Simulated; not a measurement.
# OH on Al (110)

Aim: for Al, compare the adsorption sites of OH.

Computed with an electronic-structure code (DFT PBEsol, scalar-relativistic, plane waves, PAW, unless a step's input says otherwise).

4 further runs of the same task are left out: 1 that didn't finish, 3 set aside as unsound or not needed.

## Step 1: Starting point

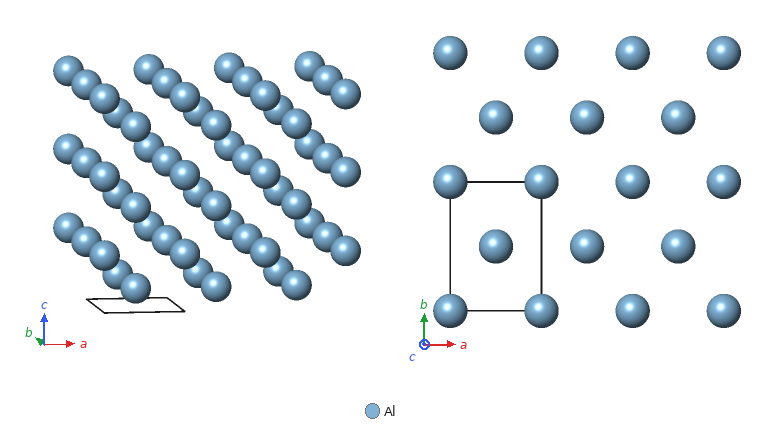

The starting structure, seen from the side (left, normal up) and from above (right) (aluminium light blue; 3×2 surface cells, with atoms on the cell's edges repeated; the outline under the slab is one cell, and the vacuum is left out).

As a file:

```
Al
1.0
     2.83943    0.00000    0.00000
     0.00000    4.01556    0.00000
     0.00000    0.00000   24.09857
Al
6
Direct
  0.50000 0.50000 0.35272
  0.00000 0.00000 0.41163
  0.50000 0.50000 0.47054
  0.00000 0.00000 0.52668
  0.50000 0.50000 0.58819
  0.00000 0.00000 0.64049
```

Planes are indexed in the bulk's conventional cell (Fm-3m (No. 225)), a = 4.016 Å, b = 4.016 Å, c = 4.016 Å, α = 90.00°, β = 90.00°, γ = 90.00°.

This (110) slab, 7.1 Å thick as cut, with 17 Å of vacuum; its outer planes are Al (top) and Al (bottom), was relaxed beforehand with its lower half held: -3145.5615 eV, work function 3.90 eV.

## Step 2: OH put at a top (Al) site

File input.yaml:

```yaml
crystal:
  lattice:
    - [2.8394270062, 0.0, 0.0]
    - [0.0, 4.0155561815, 0.0]
    - [0.0, 0.0, 26.9785675155]
  atoms:
    - { symbol: Al, position: [0.5, 0.5, 0.315064912] }
    - { symbol: Al, position: [0.0, 0.0, 0.3676886661] }
    - { symbol: Al, position: [0.5, 0.5, 0.4203124202] }
    - { symbol: Al, position: [0.0, 0.0, 0.4704525781] }
    - { symbol: Al, position: [0.5, 0.5, 0.5253997427] }
    - { symbol: Al, position: [0.0, 0.0, 0.5721206354] }
    - { symbol: O, position: [0.0, 0.0, 0.6418055806] }
    - { symbol: H, position: [-0.1060912276, -0.0655362206, 0.6744240656] }
basis:
  ecutwfc: 420
kpoints:
  mp_grid: { grid: [10, 7, 1] }
hamiltonian:
  xc: pbesol
scf:
  occupations: { method: gaussian, width: 0.1 }
output:
  forces: true
  eigenvalues: true
relax:
  adjacent_minimum: "off"
  f_tol: 0.03
  max_steps: 70
  constraints: [{ sites: [0, 1, 2] }]
efield:
  axis: 3
  dipole_correction: true
  ramp_width: 0.04
```

On the command line:

```console
dft run input.yaml --threads 1 --pin off --max-ram 2560MiB --backend cpu --events-out ev --progress --plain --runs-dir out
```

The program printed:

```text
Warning: RAYON_NUM_THREADS=1 ignored (pool sized by the plan → 1); use --threads N
Engine: dft, x86_64-unknown-linux-gnu
Pseudopotentials: kind: paw
Pseudopotential: Al, paw, valence charge 3, recommended cutoff 420 eV (normal), Al.paw
Pseudopotential: O, paw, valence charge 6, recommended cutoff 420 eV (normal), O.paw
Pseudopotential: H, paw, valence charge 1, recommended cutoff 420 eV (normal), H.paw
Functional definition: PBEsol
  exchange = pbesol_x
  correlation = pbesol_c
Crystal: 8 atoms, lattice volume = 307.606 Å³
Basis set: ecut = 420 eV, 6051 PW (Γ), exchange–correlation on 40×54×384 points (8 copies of the dense FFT grid, shifted against one another)
Bands: 21, of which v1, the nominal top of the filled ones, is band 13 counted from 1 (12 counted from 0)
Symmetry: 1 space group operations
Space group: P1 (ITA 1), of the structure as read, at distance tolerance 6.8e-5 Å
k-points: 36 of 70 (time reversal used)
Non-local potential: Al, projectors of the file, l = 0: 2, l = 1: 2, l = 2: 1
Non-local potential: O, projectors of the file, l = 0: 2, l = 1: 2, l = 2: 1
Non-local potential: H, projectors of the file, l = 0: 2, l = 1: 1
PAW form: soft (Blöchl's): semilocal exchange-correlation on the pseudo side does not see the compensation charge
PAW frozen core: Al, regenerated for the run's functional, and the local potential with it (the file was generated under x = pbe(κ = 0.804, μ = 0.2195149727645171), c = pbe(β = 0.06672455060314922))
PAW frozen core: O, regenerated for the run's functional, and the local potential with it (the file was generated under x = pbe(κ = 0.804, μ = 0.2195149727645171), c = pbe(β = 0.06672455060314922))
PAW one-centre angular grid: Al, 110 points (default); XC on 64 Gauss nodes
PAW one-centre angular grid: O, 110 points (default); XC on 64 Gauss nodes
PAW one-centre angular grid: H, 110 points (default); XC on 64 Gauss nodes
Initial density: superposition of atomic densities (neutral atoms: chi_scale 0, normalization atom), corrected by the library's trained network
Initial wavefunctions: pseudopotential atomic-orbital guess
Functional: x = pbesol(κ = 0.804, μ = 0.12345679012345678), c = pbesol(β = 0.046)
SCF iter   1: F=—  HF=-3722.397409 eV  |F-HF|=—  |Δ(HF+E_count)|=         —  Δρ=3.99e-3  dr2=1.52e-1  ethr=1.77e-3  p=-0.010 e·Å  D=-5.84e-3 V/Å  ΔV_dip=0.16 eV  dr2_dipole=4.75e-2  V_vac-E_F(+/−)=4.31/4.15 eV  ⟨swp⟩=9.1  Hψ=5545  notcnv=0  defer=3
efield: sawtooth ramp at fractional position 0.9747 (placed from the atoms, in the widest stretch of the axis that holds none; the zero of the levels goes with the place), width 0.0400; the density the first Hamiltonian is built on has a dipole p = -0.010 e·Å; the dipole correction subtracts the counter field D = -5.84e-3 V/Å, which shifts the + side's vacuum level by +0.16 eV against the − side's; the planar-averaged density in the ramp window peaks in size at 6.7e-6 e/Å³
preconditioner: auto → LDOS  [metal: Δε(μ)=0.066 eV  Ē_g=6.905 eV  σ=0.100 eV  W_gap=0.35  n_scr=28 (ndim 8)  ℏωp=10.2 eV  f_vac=0.537  D(μ)=3.00/eV (n_scr^D=10)  β→1.0]
SCF iter   2: F=—  HF=-3722.399879 eV  |F-HF|=—  |Δ(HF+E_count)|=   2.47e-3  Δρ=4.63e-3  dr2=5.49e-2  ethr=6.07e-4  p=-0.054 e·Å  D=-3.15e-2 V/Å  ΔV_dip=0.85 eV  dr2_dipole=3.08e-4  V_vac-E_F(+/−)=4.86/4.01 eV  ⟨swp⟩=2.1  Hψ=1693  notcnv=0  defer=74
SCF iter   3: F=—  HF=-3722.387034 eV  |F-HF|=—  |Δ(HF+E_count)|=   1.28e-2  Δρ=7.98e-4  dr2=3.93e-3  ethr=2.20e-4  p=-0.031 e·Å  D=-1.81e-2 V/Å  ΔV_dip=0.49 eV  dr2_dipole=9.33e-4  V_vac-E_F(+/−)=4.55/4.06 eV  ⟨swp⟩=2.1  Hψ=1129  notcnv=0  defer=74
SCF iter   4: F=—  HF=-3722.386602 eV  |F-HF|=—  |Δ(HF+E_count)|=   4.32e-4  Δρ=1.25e-4  dr2=2.93e-4  ethr=1.57e-5  p=-0.035 e·Å  D=-2.05e-2 V/Å  ΔV_dip=0.55 eV  dr2_dipole=5.96e-5  V_vac-E_F(+/−)=4.61/4.06 eV  ⟨swp⟩=2.0  Hψ=1132  notcnv=0  defer=72
iter 5 did not close the SCF: its close was put off for the readings that it lacked (scf_convergence_deferred on its scf_iter line)
SCF iter   5: F=-3722.386586 eV  HF=-3722.386599 eV  |F-HF|=1.26e-5  |Δ(HF+E_count)|=   3.59e-6  Δρ=3.88e-5  dr2=1.65e-5  ethr=1.17e-6  p=-0.035 e·Å  D=-2.04e-2 V/Å  ΔV_dip=0.55 eV  dr2_dipole=2.49e-6  V_vac-E_F(+/−)=4.61/4.06 eV  ⟨swp⟩=1.6  Hψ=914  notcnv=0  defer=60
SCF iter   6: F=-3722.386600 eV  HF=-3722.386601 eV  |F-HF|=7.82e-7  |Δ(HF+E_count)|=   2.17e-6  Δρ=9.86e-6  dr2=1.30e-6  ethr=6.60e-8  p=-0.035 e·Å  D=-2.04e-2 V/Å  ΔV_dip=0.55 eV  dr2_dipole=1.54e-7  V_vac-E_F(+/−)=4.61/4.06 eV  ⟨swp⟩=13.1  Hψ=4707  notcnv=0
SCF 1 converged in 6 iterations: F = -3722.386600 eV  dr2 = 1.30e-6
relax step   1: F+E_penalty+E_count = -3722.38660016 eV  Δ(F+E_penalty+E_count) = +0.000e0 eV  max|allowed force component| = 3.910e0 eV/Å  Δτ_max = 0.0000 Å  (6 SCF iters, dr2 threshold 2.25e-5 eV, accepted)
Initial density: handed on by an earlier stage of this run
Initial wavefunctions: those handed on with the density
iter 1 solved again at ethr=9.44e-4 eV; its pass at ethr=3.10e-3 eV (dr2=2.36e-1 eV) is discarded
SCF iter   1: F=—  HF=-3722.853997 eV  |F-HF|=—  |Δ(HF+E_count)|=         —  Δρ=7.28e-3  dr2=2.34e-1  ethr=9.44e-4  p=-0.035 e·Å  D=-2.04e-2 V/Å  ΔV_dip=0.55 eV  dr2_dipole=8.16e-2  V_vac-E_F(+/−)=4.55/4.00 eV  ⟨swp⟩=1.3  Hψ=4091  notcnv=0  defer=79
efield: sawtooth ramp at fractional position 0.9747 (handed on by an earlier solve), width 0.0400; the density the first Hamiltonian is built on has a dipole p = -0.035 e·Å; the dipole correction subtracts the counter field D = -2.04e-2 V/Å, which shifts the + side's vacuum level by +0.55 eV against the − side's; the planar-averaged density in the ramp window peaks in size at 9.6e-7 e/Å³
preconditioner: auto → LDOS  [metal: Δε(μ)=0.009 eV  Ē_g=6.978 eV  σ=0.100 eV  W_gap=0.05  n_scr=28 (ndim 8)  ℏωp=10.2 eV  f_vac=0.534  D(μ)=3.36/eV (n_scr^D=12)  β→1.0]
SCF iter   2: F=—  HF=-3722.845477 eV  |F-HF|=—  |Δ(HF+E_count)|=   8.52e-3  Δρ=2.44e-3  dr2=2.24e-2  ethr=9.36e-4  p=0.003 e·Å  D=2.03e-3 V/Å  ΔV_dip=-0.05 eV  dr2_dipole=1.65e-3  V_vac-E_F(+/−)=4.00/4.05 eV  ⟨swp⟩=2.4  Hψ=1351  notcnv=0  defer=78
SCF iter   3: F=—  HF=-3722.839358 eV  |F-HF|=—  |Δ(HF+E_count)|=   6.12e-3  Δρ=1.13e-3  dr2=4.74e-3  ethr=8.98e-5  p=-0.022 e·Å  D=-1.31e-2 V/Å  ΔV_dip=0.35 eV  dr2_dipole=1.19e-4  V_vac-E_F(+/−)=4.41/4.05 eV  ⟨swp⟩=2.1  Hψ=1498  notcnv=0  defer=86
SCF iter   4: F=—  HF=-3722.837849 eV  |F-HF|=—  |Δ(HF+E_count)|=   1.51e-3  Δρ=3.42e-4  dr2=2.84e-4  ethr=1.90e-5  p=-0.014 e·Å  D=-8.16e-3 V/Å  ΔV_dip=0.22 eV  dr2_dipole=8.13e-6  V_vac-E_F(+/−)=4.27/4.05 eV  ⟨swp⟩=2.1  Hψ=1106  notcnv=0  defer=86
SCF iter   5: F=-3722.837793 eV  HF=-3722.837800 eV  |F-HF|=7.27e-6  |Δ(HF+E_count)|=   4.94e-5  Δρ=5.42e-5  dr2=1.78e-5  ethr=4.00e-7  p=-0.015 e·Å  D=-8.56e-3 V/Å  ΔV_dip=0.23 eV  dr2_dipole=2.39e-6  V_vac-E_F(+/−)=4.28/4.05 eV  ⟨swp⟩=13.8  Hψ=5233  notcnv=0
SCF 2 converged in 5 iterations: F = -3722.837793 eV  dr2 = 1.78e-5
relax step   2: F+E_penalty+E_count = -3722.83779265 eV  Δ(F+E_penalty+E_count) = -4.512e-1 eV  max|allowed force component| = 2.028e0 eV/Å  Δτ_max = 0.1945 Å  (5 SCF iters, dr2 threshold 1.00e-4 eV, accepted)
iter 1 solved again at ethr=6.30e-4 eV; its pass at ethr=3.10e-3 eV (dr2=1.58e-1 eV) is discarded
SCF iter   1: F=—  HF=-3723.084597 eV  |F-HF|=—  |Δ(HF+E_count)|=         —  Δρ=7.29e-3  dr2=1.57e-1  ethr=6.30e-4  p=-0.015 e·Å  D=-8.56e-3 V/Å  ΔV_dip=0.23 eV  dr2_dipole=3.70e-2  V_vac-E_F(+/−)=4.23/4.00 eV  ⟨swp⟩=1.3  Hψ=4061  notcnv=0  defer=94
efield: sawtooth ramp at fractional position 0.9747 (handed on by an earlier solve), width 0.0400; the density the first Hamiltonian is built on has a dipole p = -0.015 e·Å; the dipole correction subtracts the counter field D = -8.56e-3 V/Å, which shifts the + side's vacuum level by +0.23 eV against the − side's; the planar-averaged density in the ramp window peaks in size at 1.8e-6 e/Å³
preconditioner: auto → LDOS  [metal: Δε(μ)=0.004 eV  Ē_g=7.181 eV  σ=0.100 eV  W_gap=0.02  n_scr=28 (ndim 8)  ℏωp=10.2 eV  f_vac=0.538  D(μ)=3.66/eV (n_scr^D=12)  β→1.0]
SCF iter   2: F=—  HF=-3723.091558 eV  |F-HF|=—  |Δ(HF+E_count)|=   6.96e-3  Δρ=4.52e-3  dr2=5.29e-2  ethr=6.29e-4  p=0.014 e·Å  D=7.98e-3 V/Å  ΔV_dip=-0.22 eV  dr2_dipole=7.42e-4  V_vac-E_F(+/−)=3.84/4.05 eV  ⟨swp⟩=2.3  Hψ=1416  notcnv=0  defer=93
SCF iter   3: F=—  HF=-3723.077820 eV  |F-HF|=—  |Δ(HF+E_count)|=   1.37e-2  Δρ=2.13e-3  dr2=1.12e-2  ethr=2.12e-4  p=-0.019 e·Å  D=-1.11e-2 V/Å  ΔV_dip=0.30 eV  dr2_dipole=5.58e-4  V_vac-E_F(+/−)=4.35/4.05 eV  ⟨swp⟩=2.0  Hψ=1326  notcnv=0  defer=100
SCF iter   4: F=—  HF=-3723.074884 eV  |F-HF|=—  |Δ(HF+E_count)|=   2.94e-3  Δρ=4.27e-4  dr2=6.14e-4  ethr=4.48e-5  p=-0.012 e·Å  D=-7.23e-3 V/Å  ΔV_dip=0.20 eV  dr2_dipole=8.68e-5  V_vac-E_F(+/−)=4.25/4.06 eV  ⟨swp⟩=2.0  Hψ=1086  notcnv=0  defer=100
SCF iter   5: F=—  HF=-3723.074744 eV  |F-HF|=—  |Δ(HF+E_count)|=   1.40e-4  Δρ=7.82e-5  dr2=3.61e-5  ethr=2.46e-6  p=-0.010 e·Å  D=-5.98e-3 V/Å  ΔV_dip=0.16 eV  dr2_dipole=9.23e-6  V_vac-E_F(+/−)=4.22/4.06 eV  ⟨swp⟩=2.0  Hψ=1054  notcnv=0  defer=100
SCF iter   6: F=-3723.074744 eV  HF=-3723.074745 eV  |F-HF|=1.35e-6  |Δ(HF+E_count)|=   1.74e-6  Δρ=1.27e-5  dr2=1.54e-6  ethr=1.44e-7  p=-0.010 e·Å  D=-5.79e-3 V/Å  ΔV_dip=0.16 eV  dr2_dipole=5.32e-7  V_vac-E_F(+/−)=4.22/4.06 eV  ⟨swp⟩=15.1  Hψ=4558  notcnv=0
SCF 3 converged in 6 iterations: F = -3723.074744 eV  dr2 = 1.54e-6
relax step   3: F+E_penalty+E_count = -3723.07474398 eV  Δ(F+E_penalty+E_count) = -2.370e-1 eV  max|allowed force component| = 2.122e0 eV/Å  Δτ_max = 0.1919 Å  (6 SCF iters, dr2 threshold 1.00e-4 eV, accepted)
[... 9 lines left out ...]
relax step   4: F+E_penalty+E_count = -3723.16415122 eV  Δ(F+E_penalty+E_count) = -8.941e-2 eV  max|allowed force component| = 1.167e0 eV/Å  Δτ_max = 0.1943 Å  (5 SCF iters, dr2 threshold 1.00e-4 eV, accepted)
[... 8 lines left out ...]
relax step   5: F+E_penalty+E_count = -3723.16235056 eV  Δ(F+E_penalty+E_count) = +1.801e-3 eV  max|allowed force component| = 1.286e0 eV/Å  Δτ_max = 0.1905 Å  (5 SCF iters, dr2 threshold 1.00e-4 eV, rejected (line search))
[... 14 lines left out ...]
relax step   6: F+E_penalty+E_count = -3723.20900480 eV  Δ(F+E_penalty+E_count) = -4.485e-2 eV  max|allowed force component| = 1.963e-1 eV/Å  Δτ_max = 0.0953 Å  (9 SCF iters, accepted)
[... 8 lines left out ...]
relax step   7: F+E_penalty+E_count = -3723.21260404 eV  Δ(F+E_penalty+E_count) = -3.599e-3 eV  max|allowed force component| = 3.157e-2 eV/Å  Δτ_max = 0.0737 Å  (5 SCF iters, dr2 threshold 2.41e-6 eV, accepted)
SCF iter   1: F=—  HF=-3723.215403 eV  |F-HF|=—  |Δ(HF+E_count)|=         —  Δρ=2.41e-3  dr2=8.28e-3  ethr=1.50e-4  p=-0.094 e·Å  D=-5.53e-2 V/Å  ΔV_dip=1.49 eV  dr2_dipole=2.64e-6  V_vac-E_F(+/−)=5.56/4.07 eV  ⟨swp⟩=2.4  Hψ=2015  notcnv=0  defer=107
efield: sawtooth ramp at fractional position 0.9747 (handed on by an earlier solve), width 0.0400; the density the first Hamiltonian is built on has a dipole p = -0.094 e·Å; the dipole correction subtracts the counter field D = -5.53e-2 V/Å, which shifts the + side's vacuum level by +1.49 eV against the − side's; the planar-averaged density in the ramp window peaks in size at 2.6e-6 e/Å³
preconditioner: auto → LDOS  [metal: Δε(μ)=0.043 eV  Ē_g=7.196 eV  σ=0.100 eV  W_gap=0.24  n_scr=28 (ndim 8)  ℏωp=10.2 eV  f_vac=0.538  D(μ)=3.29/eV (n_scr^D=10)  β→1.0]
SCF iter   2: F=—  HF=-3723.213462 eV  |F-HF|=—  |Δ(HF+E_count)|=   1.94e-3  Δρ=6.63e-4  dr2=1.20e-3  ethr=3.31e-5  p=-0.094 e·Å  D=-5.55e-2 V/Å  ΔV_dip=1.50 eV  dr2_dipole=1.31e-6  V_vac-E_F(+/−)=5.56/4.07 eV  ⟨swp⟩=2.5  Hψ=1582  notcnv=0  defer=107
SCF iter   3: F=—  HF=-3723.212949 eV  |F-HF|=—  |Δ(HF+E_count)|=   5.13e-4  Δρ=1.74e-4  dr2=6.30e-5  ethr=4.79e-6  p=-0.094 e·Å  D=-5.51e-2 V/Å  ΔV_dip=1.49 eV  dr2_dipole=5.14e-7  V_vac-E_F(+/−)=5.55/4.07 eV  ⟨swp⟩=2.2  Hψ=1059  notcnv=0  defer=107
SCF iter   4: F=—  HF=-3723.212975 eV  |F-HF|=—  |Δ(HF+E_count)|=   2.60e-5  Δρ=6.00e-5  dr2=8.27e-6  ethr=2.52e-7  p=-0.094 e·Å  D=-5.54e-2 V/Å  ΔV_dip=1.50 eV  dr2_dipole=2.60e-9  V_vac-E_F(+/−)=5.56/4.06 eV  ⟨swp⟩=2.5  Hψ=1121  notcnv=0  defer=107
SCF iter   5: F=—  HF=-3723.212973 eV  |F-HF|=—  |Δ(HF+E_count)|=   1.76e-6  Δρ=6.53e-6  dr2=1.78e-7  ethr=3.31e-8  p=-0.094 e·Å  D=-5.53e-2 V/Å  ΔV_dip=1.49 eV  dr2_dipole=1.96e-8  V_vac-E_F(+/−)=5.56/4.06 eV  ⟨swp⟩=2.0  Hψ=1050  notcnv=0  defer=107
SCF iter   6: F=-3723.212973 eV  HF=-3723.212973 eV  |F-HF|=5.15e-9  |Δ(HF+E_count)|=   1.23e-7  Δρ=1.56e-6  dr2=1.92e-8  ethr=4.00e-10  p=-0.094 e·Å  D=-5.53e-2 V/Å  ΔV_dip=1.49 eV  dr2_dipole=2.88e-9  V_vac-E_F(+/−)=5.56/4.06 eV  ⟨swp⟩=13.2  Hψ=4695  notcnv=0
SCF 8 converged in 6 iterations: F = -3723.212973 eV  dr2 = 1.92e-8
relax step   8: F+E_penalty+E_count = -3723.21297295 eV  Δ(F+E_penalty+E_count) = -3.689e-4 eV  max|allowed force component| = 2.229e-2 eV/Å  Δτ_max = 0.0405 Å  (6 SCF iters, accepted)
SCF converged after 6 iterations
Free energy (F): -3723.212973 eV
Harris-Foulkes:  -3723.212973 eV  (|F-HF|=5.15e-9)
Internal energy: -3723.196567 eV  (E = F + TS)
E sigma→0 (E₀):  -3723.204770 eV
Entropy (-TS):   -0.016406 eV (-2.051 meV/atom)
Fermi energy:    -0.432986 eV
Dipole field:    D = -0.055397 V/Å  (p = -0.094172 e·Å, saw-weighted, corrected)
Work function:   Φ+ = 5.5581 eV   Φ− = 4.0635 eV
Levels:          The Fermi level and band energies are counted from a zero that moves with the ramp; work functions are not
--- Per-component energies (eV) ---
  E_band       = -146.926763
  E_kinetic    = 322.182833
  E_local      = -8320.207547  (includes V_loc(G=0)·N_el)
  E_nonlocal   = 113.031289
  E_hartree    = 4035.888886
  E_xc         = -314.677446
  E_vxc        = -275.330050  (∫ρ·V_xc dr)
  E_paw        = -2881.677305  (= ΣΔE_a)
  E_vpaw       = -58.654913  (= ΣTr[D̂ρ^β])
  E_aug_tail   = 0.001334  (compensation charges beyond the density's cutoff)
  E_efield     = 0.002608  (sawtooth field / dipole correction)
  E_vefield    = 0.281010  (∫n·V_field dr)
  E_ewald      = 3322.108657
  E_core_change = 0.150122  (= ΣΔE_core)
  E_smearing   = -0.016406  (= −TS)
  E_closure    = 0.000000  (closes the sum)
  Σ components = -3723.212973   (vs F -3723.212973, Δ=0.00e0)
--- Forces (eV/Å), atoms counted from 1 ---
  atom   1  Al    -0.00231149     0.00085139     0.27649880
  atom   2  Al     0.00151089     0.00221879    -0.27397139
  atom   3  Al     0.00625508    -0.01078287    -0.00158999
  atom   4  Al    -0.00204158    -0.00044405    -0.00304470
  atom   5  Al    -0.00482530     0.00649787     0.00203270
  atom   6  Al     0.00011910     0.00017445     0.01129135
  atom   7  O      0.00639676    -0.00580607    -0.02229084
  atom   8  H     -0.00501765     0.00729264     0.01108235
  max |Σ_I F_I| component: 8.58e-5 eV/Å
--- Band table (eV; the first three rows and the last of 36) ---
  k-point 0: bands = ["-19.8223", "-11.2330", "-9.8913", "-8.0962", "-6.8046", "-4.9757", "-3.3311", "-3.2687", "-2.9197", "-2.0944", "-1.6174", "-1.5558", "-0.1834", "0.2379", "0.6806", "1.9819", "2.8596", "3.0980", "3.8453", "4.4231", "4.6413"]
  k-point 1: bands = ["-19.8182", "-11.0471", "-9.7111", "-7.9514", "-6.7515", "-4.8872", "-4.6600", "-3.6323", "-3.2456", "-3.0396", "-1.9911", "-1.2028", "0.4722", "0.8126", "1.4027", "1.8603", "3.2597", "3.7786", "4.0667", "4.3020", "4.7398"]
  k-point 2: bands = ["-19.8089", "-10.4909", "-9.1759", "-7.5822", "-6.7614", "-6.4305", "-5.3153", "-4.4172", "-3.7939", "-3.1561", "-2.8984", "-1.5015", "-0.2802", "1.3092", "2.6116", "3.3736", "3.8600", "4.5446", "4.6995", "5.2372", "5.3815"]
  k-point 35: bands = ["-19.2153", "-8.1972", "-5.1647", "-5.1241", "-4.5702", "-3.8892", "-3.8413", "-3.7934", "-3.7073", "-2.9702", "-2.5950", "-2.4348", "-1.8776", "-1.7621", "-0.4687", "-0.3600", "0.6168", "1.0769", "1.6602", "2.8408", "3.6029"]
--- Relaxed structure (8 steps of the walk, 7 accepted, 0 SCFs on fresh bases) ---
  F+E_penalty+E_count = -3723.21297295 eV   max|allowed force component| = 2.229e-2 eV/Å
  atoms:
    - { symbol: Al, position: [0.5, 0.5, 0.31506491200000003] }
    - { symbol: Al, position: [0.0, 0.0, 0.36768866610000006] }
    - { symbol: Al, position: [0.5, 0.5, 0.42031242020000004] }
    - { symbol: Al, position: [0.002544247160481763, -0.0011783225750722798, 0.4716186111893579] }
    - { symbol: Al, position: [0.507480637746738, 0.497030790123702, 0.5278191476450064] }
    - { symbol: Al, position: [0.015520366467661565, -0.00267859589634705, 0.5783641610993329] }
    - { symbol: O, position: [0.01412152835096491, -0.009155767656441783, 0.6420971086841656] }
    - { symbol: H, position: [-0.2980215174201174, -0.012889294439323915, 0.6579595208345618] }
```

Wall time 8.3 min (1 thread of Intel Xeon at 2.50GHz (Skylake/Cascade Lake), shared host); peak memory 0.57 GiB.

Step by step:

```csv
step,E - E(step 1) (eV/cell),largest force component (eV/Å)
1,0.0000,3.9097
2,-0.4512,2.0278
3,-0.6881,2.1221
4,-0.7776,1.1668
5,-0.7758,1.2862
6,-0.8224,0.1963
7,-0.8260,0.0316
8,-0.8264,0.0223
```

Step 1 is the start. Step 5 was tried and not accepted.

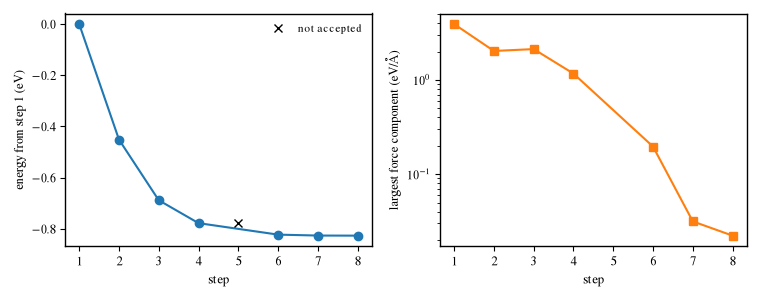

Energy and largest force along the relaxation.

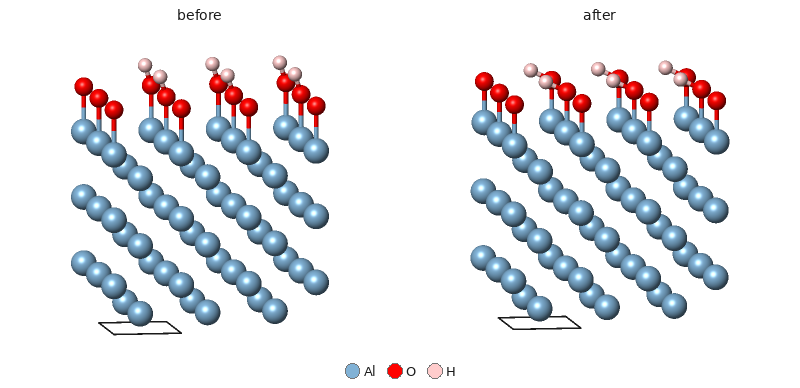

Before and after, at one scale.

A dipole layer in the vacuum cancels the field that periodic copies would set up if the slab's two faces differ.

Atoms 1, 2, 3, counted from 1, stay fixed.

From the log: work function 5.56 eV (top face), 4.06 eV (bottom face); dipole along +c -0.094 e·Å per cell.

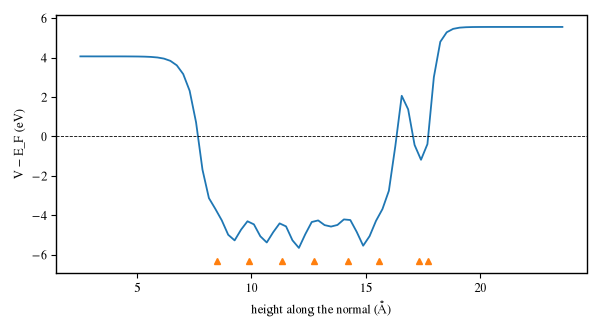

Plane-averaged electrostatic potential energy of an electron across the slab, counted from the Fermi level; triangles mark the atomic planes. The flat parts are the vacuum levels.

(Continued in part 2 of 4.)
